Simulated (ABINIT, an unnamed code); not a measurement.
Consider CsCl, space group Pm-3m.

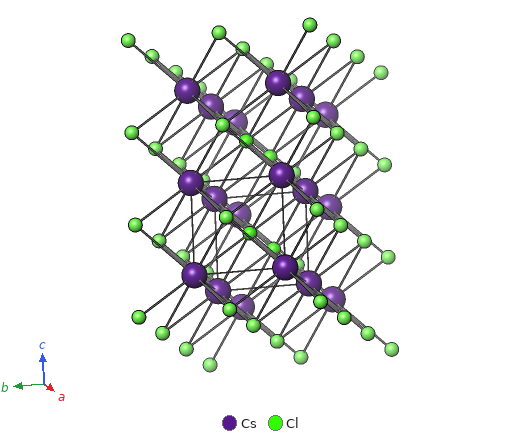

The structure (caesium purple, chlorine green). 2×1×2 cells are drawn. Some periodic images of atoms are drawn too.

Symmetry: Pm-3m, No. 221, cubic system. Conventional cell: a = 3.968 Å, b = 3.968 Å, c = 3.968 Å, α = 90.00°, β = 90.00°, γ = 90.00°. Nearest to Cs lie 8 Cl at 3.44 Å. Nearest to Cl lie 8 Cs at 3.44 Å. Farther neighbours and most contacts between anions are not listed.

```yaml
crystal:
  lattice:
    - [3.96798, 0.00000, 0.00000]
    - [0.00000, 3.96798, 0.00000]
    - [0.00000, 0.00000, 3.96798]
  atoms:
    - { symbol: Cs, position: [0.00000, 0.00000, 0.00000] }
    - { symbol: Cl, position: [0.50000, 0.50000, 0.50000] }
```

Method: DFT LDA, scalar-relativistic, plane waves, PseudoDojo norm-conserving pseudopotentials (unnamed code). Settings: cutoff 653.073 eV, 6×6×6 k-mesh, fixed occupations.

Predict the Born charge (rows field, columns displacement).

Neutrality makes the Born charges add up to zero. The most electronegative element, Cl, alone carries negative charge. Mean Born charge (rows field, columns displacement): Cs1 1.35, Cl2 -1.35 e.

Born charge (rows field, columns displacement) (e), principal values of the symmetric part by kind of site:

| atom | atoms with these values | low | middle | high | mean |
| --- | --- | --- | --- | --- | --- |
| Cs1 | 1 | 1.35 | 1.35 | 1.35 | 1.35 |
| Cl2 | 1 | -1.35 | -1.35 | -1.35 | -1.35 |

In full for Cl2:

```
-1.35  0.00  0.00
 0.00 -1.35  0.00
 0.00  0.00 -1.35
```

The run (unnamed code, DFPT phonons, LDA, CsCl, 2 atoms, k-mesh 6×6×6, cutoff 653.1 eV) took 29 s on 2 threads of Arm Neoverse N1, shared host.

[Host names and launcher messages were left out of these logs when they were recorded.]

[Logs are printed without paths, hosts, clocks, repeated set-up lines and the standing remarks that a program may print on its own settings, such as how far it seeks lower states.]

[Hosts, paths, dates, database ids (printed as entryN), source tags and the programs' standing remarks are cut or masked in the printed files.]
